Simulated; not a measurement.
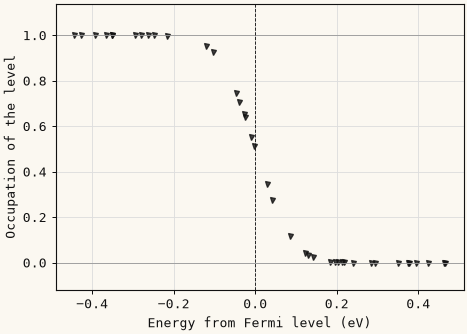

Occupations of the one-electron levels of the k mesh against their energy, from a run on Mg6CdBi, space group Amm2, 8 atoms in the cell, with the program.

Name the smearing function and its width.

Gaussian smearing with a width of 0.1 eV. The occupations stay between 0 and 1 and die off fast, as an error function; the slope at the Fermi level is 1/(√π × width).

Run time: the run behind this (8 atoms in its input) needed 41 s of wall time on one thread of Arm Neoverse V1. The host was shared, and the program was a development build.
